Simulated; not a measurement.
# YAl₂Si₂: electron bands

YAl₂Si₂ (space group P3̄m1, No. 164), with a = 4.195 Å and c = 6.581 Å. The plot shows bands calculated with the LDA functional (a plane-wave cutoff of 420 eV and 12 × 12 × 6 k-points). Dots are the computed points. Zero is the Fermi level.

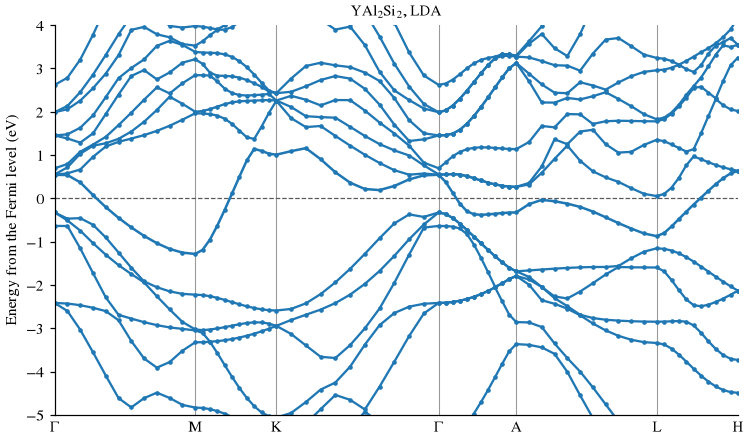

One band crosses the Fermi level on these lines, so there is no gap. It runs from −1.28 eV at M to 1.16 eV between K and Γ (about 18 % of the way from K).

Run time: 12 s on 4 threads of Arm Neoverse V1, shared host (SCF, bands and DOS, LDA, YAl2Si2, 5 atoms, k-mesh 12×12×6, cutoff 420 eV, dense mesh 18×18×8).
